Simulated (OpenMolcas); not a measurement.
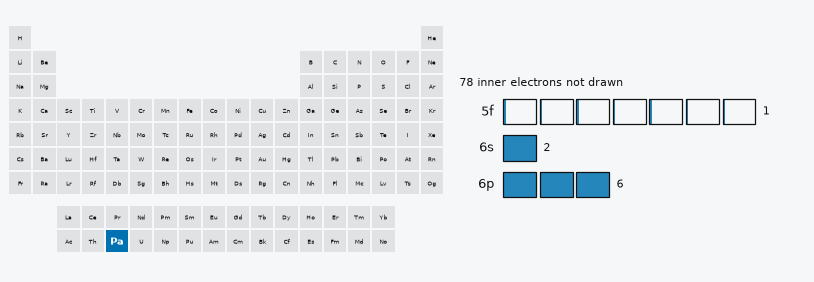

Left, the place of protactinium in the periodic table; right, the outer shells of the leading configuration of the lowest level: a box for each of the 2l + 1 orbitals, shaded by the share of the shell that is filled, with the electron count at the right.

## Pa⁴⁺: multiconfigurational calculation

- system: Pa⁴⁺, among 8 point charges of −2 e at 2.67 Å, square antiprism (D4d), axial distortion 1.07, whose field is part of the energies.
- method: state-averaged CASSCF, active space 1 electron in the shell 5f, basis ANO-RCC-VDZP, DKH2 scalar Hamiltonian, spin-orbit coupling by RASSI with atomic mean-field integrals (OpenMolcas)

### The program's output (extracts)
```
--- SEWARD ---
Basis set label: PA.ANO-RCC...8S7P5D3F1G.

      Electronic valence basis set:
      ------------------
      Associated Effective Charge  91.000000 au
      Associated Actual Charge     91.000000 au
      Nuclear Model: Point charge

      Shell  nPrim  nBasis  Cartesian Spherical Contaminant
         s      27       8        X
         p      24       7        X
         d      18       5                 X
         f      14       3                 X
         g       6       1                 X
                  Relativistic Douglas-Kroll-Hess integrals:
                    - DKH order of Hamiltonian: 2
                    - DKH order of Properties : 0
                  Atomic mean-field integrals
--- RASSCF ---
Wave function specifications:
      -----------------------------

      Number of closed shell electrons          86
      Number of electrons in active shells       1
      Max number of holes in RAS1 space          0
      Max nr of electrons in RAS3 space          0
      Number of inactive orbitals               43
      Number of active orbitals                  7
      Number of secondary orbitals              34
      Spin quantum number                      0.5
      State symmetry                             1
Orbital specifications:
      -----------------------

      Symmetry species                           1
                                                 a
      Frozen orbitals                            0
      Inactive orbitals                         43
      Active orbitals                            7
      RAS1 orbitals                              0
      RAS2 orbitals                              7
      RAS3 orbitals                              0
      Secondary orbitals                        34
      Deleted orbitals                           0
      Number of basis functions                 84
      Number of CSFs                             7
      Number of root(s) required                 7
      Iter CI   SX   CI       RASSCF       Energy    max ROT     max BLB   max BLB  Level Ln srch  Step   QN
          iter iter root      energy       change     param      element    value   shift minimum  type update
 Nr of preliminary CI iterations:   1
      Total energies have been shifted. Add               -27000.00 au
        1   1    8    0  -188.02027553    0.00E+00   1.29E-01*  41  53 1  2.24E-01*  0.46   0.00    SX    NO
        2   1    8    0  -188.11124044   -9.10E-02*  1.45E-02   37  66 1  4.73E-02*  0.55   0.00    SX    NO
        3   1    7    0  -188.11554892   -4.31E-03*  5.02E-03   41  53 1  1.98E-02*  0.55   0.00    SX    NO
        4   1    7    0  -188.11597447   -4.26E-04*  2.38E-03   41  53 1  6.95E-03*  0.55   0.00    SX    NO
        5   1    6    0  -188.11603360   -5.91E-05*  1.56E-03   41  53 1  2.72E-03*  0.55   1.66    LS   YES
        6   1    6    0  -188.11604469   -1.11E-05* -1.12E-03   38  67 1 -8.28E-04*  0.55   1.01    QN   YES
        7   1    6    0  -188.11604640   -1.71E-06* -1.32E-03   43  47 1 -3.56E-04*  0.55   1.53    QN   YES
        8   1    5    0  -188.11604698   -5.86E-07*  4.49E-04   37  66 1  1.14E-04*  0.55   1.19    QN   YES
        9   1    5    0  -188.11604704   -5.87E-08*  2.03E-04   43  47 1  5.45E-05   0.55   1.40    QN   YES
       10   1    4    0  -188.11604705   -1.18E-08*  3.83E-05   43  47 1  3.28E-05   0.55   1.19    QN   YES
       11   1    3    0  -188.11604706   -1.06E-09  -1.38E-05   43  47 1  1.21E-05   0.55   1.42    QN   YES
      Convergence after 11 iterations
       12   1    3    0  -188.11604706   -2.11E-10  -1.38E-05   37  66 1 -1.94E-06   0.55   1.42    QN   YES
      Natural orbitals and occupation numbers for root  1
      sym 1:  -0.000000   0.000000  -0.000000   1.000000  -0.000000   0.000000   0.000000
      Natural orbitals and occupation numbers for root  2
      sym 1:   0.000000   0.000000   1.000000  -0.000000   0.000000   0.000000  -0.000000
      Natural orbitals and occupation numbers for root  3
      sym 1:   1.000000   0.000000   0.000000   0.000000  -0.000000  -0.000000   0.000000
::    RASSCF root number  1 Total energy: -27188.12511761
::    RASSCF root number  2 Total energy: -27188.12258501
::    RASSCF root number  3 Total energy: -27188.12258501
::    RASSCF root number  4 Total energy: -27188.11339744
::    RASSCF root number  5 Total energy: -27188.11339743
::    RASSCF root number  6 Total energy: -27188.10762344
::    RASSCF root number  7 Total energy: -27188.10762344
--- RASSI ---
SPIN-FREE ENERGIES:
  (Shifted by EMIN (a.u.) =     -27188.1251176060)

 SF State       Relative EMIN(au)   Rel lowest level(eV)    D:o, cm**(-1)      L_eff

     1             0.0000000000        0.0000000000              0.0000         3.0
     2             0.0025325931        0.0689153699            555.8399         3.0
     3             0.0025325931        0.0689153699            555.8399         3.0
     4             0.0117201701        0.3189220755           2572.2800         3.0
     5             0.0117201732        0.3189221595           2572.2807         3.0
     6             0.0174941620        0.4760403982           3839.5247         3.0
     7             0.0174941620        0.4760403982           3839.5247         3.0
     Dipole printing threshold changed to   1.00000000E+00

++ Dipole transition strengths (spin-free states):
   -----------------------------------------------
     for osc. strength at least  1.00000000E+00

  ( Max oscillator strength is only    1.6077437217564902E-006 )
--
Eigenvalues of complex Hamiltonian:
   -----------------------------------
  (Shifted by EMIN (a.u.) =     -27188.1251176060)

 SO State       Relative EMIN(au)   Rel lowest level(eV)    D:o, cm**(-1)     J-value

     1            -0.0150776905        0.0000000000              0.0000         2.5
     2            -0.0150776905        0.0000000000              0.0000         2.5
     3            -0.0081955178        0.1872734601           1510.4623         2.1
     4            -0.0081955178        0.1872734601           1510.4623         2.1
     5            -0.0002905165        0.4023795021           3245.4096         1.2
     6            -0.0002905165        0.4023795021           3245.4096         1.2
     7             0.0134756087        0.7769748539           6266.7248         3.5
     8             0.0134756087        0.7769748539           6266.7248         3.5
     9             0.0182172475        0.9060014172           7307.3942         3.2
    10             0.0182172475        0.9060014172           7307.3942         3.2
    11             0.0252613633        1.0976815734           8853.3990         2.6
    12             0.0252613633        1.0976815734           8853.3990         2.6
    13             0.0301033589        1.2294389854           9916.0942         1.4
    14             0.0301033589        1.2294389854           9916.0942         1.4
Weights of the five most important spin-orbit-free states for each spin-orbit state.

 SO State  Total energy (au)           Spin-free states, spin, and weights
 -------------------------------------------------------------------------------------------------------
    1        -0.015078       1 0.5  0.4719    2 0.5  0.2640    3 0.5  0.2640    6 0.5  0.0000    7 0.5  0.0000
    2        -0.015078       1 0.5  0.4719    2 0.5  0.2640    3 0.5  0.2640    6 0.5  0.0000    7 0.5  0.0000
    3        -0.008196       4 0.5  0.2814    5 0.5  0.2814    3 0.5  0.2186    2 0.5  0.2186    6 0.5  0.0000
    4        -0.008196       4 0.5  0.2814    5 0.5  0.2814    3 0.5  0.2186    2 0.5  0.2186    6 0.5  0.0000
    5        -0.000291       6 0.5  0.3987    7 0.5  0.3987    5 0.5  0.1013    4 0.5  0.1013    3 0.5  0.0000
    6        -0.000291       6 0.5  0.3987    7 0.5  0.3987    5 0.5  0.1013    4 0.5  0.1013    3 0.5  0.0000
    7         0.013476       1 0.5  0.5281    2 0.5  0.2360    3 0.5  0.2360    7 0.5  0.0000    6 0.5  0.0000
    8         0.013476       1 0.5  0.5281    2 0.5  0.2360    3 0.5  0.2360    7 0.5  0.0000    6 0.5  0.0000
    9         0.018217       3 0.5  0.2814    2 0.5  0.2814    4 0.5  0.2186    5 0.5  0.2186    7 0.5  0.0000
   10         0.018217       3 0.5  0.2814    2 0.5  0.2814    4 0.5  0.2186    5 0.5  0.2186    7 0.5  0.0000
   11         0.025261       5 0.5  0.3987    4 0.5  0.3987    7 0.5  0.1013    6 0.5  0.1013    3 0.5  0.0000
   12         0.025261       5 0.5  0.3987    4 0.5  0.3987    7 0.5  0.1013    6 0.5  0.1013    3 0.5  0.0000
```

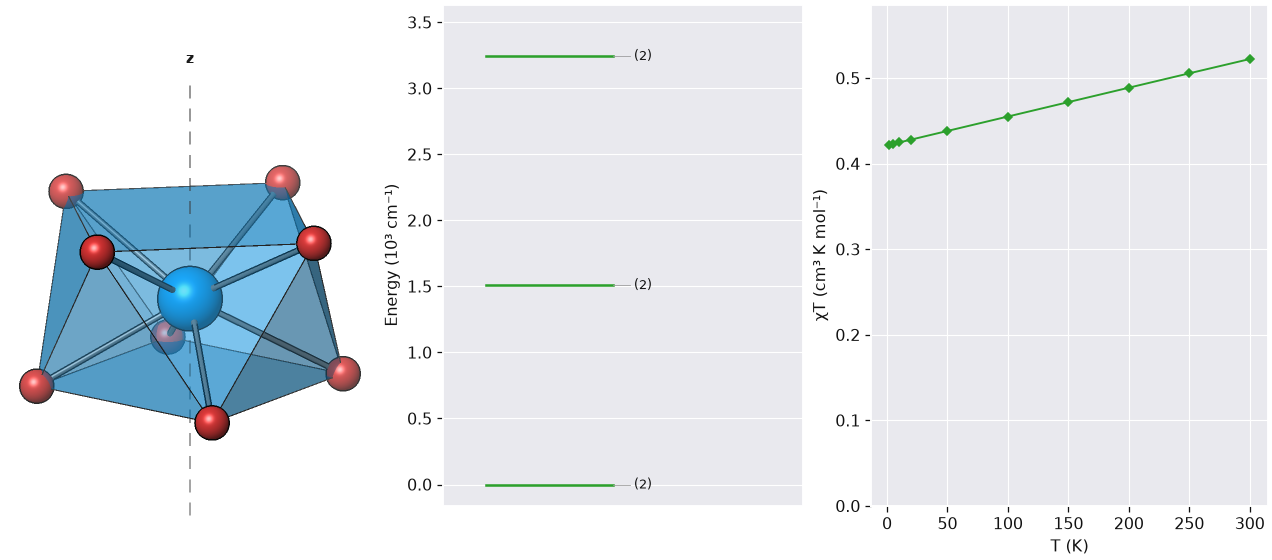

Pa⁴⁺ (5f) among 8 point charges of −2 e at 2.67 Å, arranged as: square antiprism (D4d), axial distortion 1.07, with its levels and susceptibility. Labels give the representation in O, Td, D4 or D3 as the site allows (double group for half-integer spin) where it could be assigned and, in brackets, the degeneracy; spin-free states, where drawn, share the zero of the spin-orbit levels. Powder susceptibility by Van Vleck's formula. The ground level is a Kramers doublet, 100 % from states of spin multiplicity 2, effective J = 2.50, with |mJ| = 1/2 the largest share (100 %). Its principal g values are 0.94, 2.51 and 2.51, easy-plane. The next level lies at 1,510 cm⁻¹. The lowest J multiplet spreads over 3,250 cm⁻¹. χT is 0.422 cm³ K mol⁻¹ at 2 K and 0.522 at 300 K, an effective moment of 2.04 μB.

### Input
```
&GATEWAY
Coord
1

Pa 0.0 0.0 0.0
Basis=ANO-RCC-VDZP
Group=NoSym
NoMove
AngMom=0.0 0.0 0.0
AMFI
XField
8 Angstrom 0
2.163935 0.896331 1.281747 -2.000000
-0.896331 2.163935 1.281747 -2.000000
-2.163935 -0.896331 1.281747 -2.000000
0.896331 -2.163935 1.281747 -2.000000
2.163935 -0.896331 -1.281747 -2.000000
0.896331 2.163935 -1.281747 -2.000000
-2.163935 0.896331 -1.281747 -2.000000
-0.896331 -2.163935 -1.281747 -2.000000
&SEWARD
&RASSCF
FileOrb=start.orb
Symmetry=1
Spin=2
nActEl=1 0 0
Inactive=43
Ras2=7
CIRoot=7 7 1
SDav=7
CIMx=300
Iter=120 100
PrWF=0.3
OrbListing=Nothing
MaxOrb=0
>>> COPY $Project.JobIph JOB001
&RASSI
NrOfJobIphs=1 7
1 2 3 4 5 6 7
IphNames
JOB001
EJob
SpinOrbit
DIPRint=1.0
SOCoupling=1000.0
Subsets=2
Property=9
'ANGMOM' 1 'ANGMOM' 2 'ANGMOM' 3 'MLTPL  1' 1 'MLTPL  1' 2 'MLTPL  1' 3
'AMFI' 1 'AMFI' 2 'AMFI' 3
SOProperty=3
'ANGMOM' 1 'ANGMOM' 2 'ANGMOM' 3
```

The file start.orb holds starting orbitals from an earlier step. A driver script formed the levels outside the program, from RASSI's spin-orbit matrix and the active-space energies, averaged over the components of each term or state.

Launched with:
```bash
OMP_NUM_THREADS=1 MOLCAS_MEM=2252 MOLCAS_PROJECT=a pymolcas a.inp > a.log  # once for each step of the input, in one work folder
```

### Key numbers

```tsv
quantity	value
outcome	converged
energy of the lowest spin-free term	−27188.12512 hartree
energy of the lowest spin-orbit level	−27188.14020 hartree
largest spread among components of a term	0.0 cm⁻¹
hardware	1 CPU thread, shared host
wall time	3.9 s
```

### Notes

To bear in mind: point charges have no covalency.
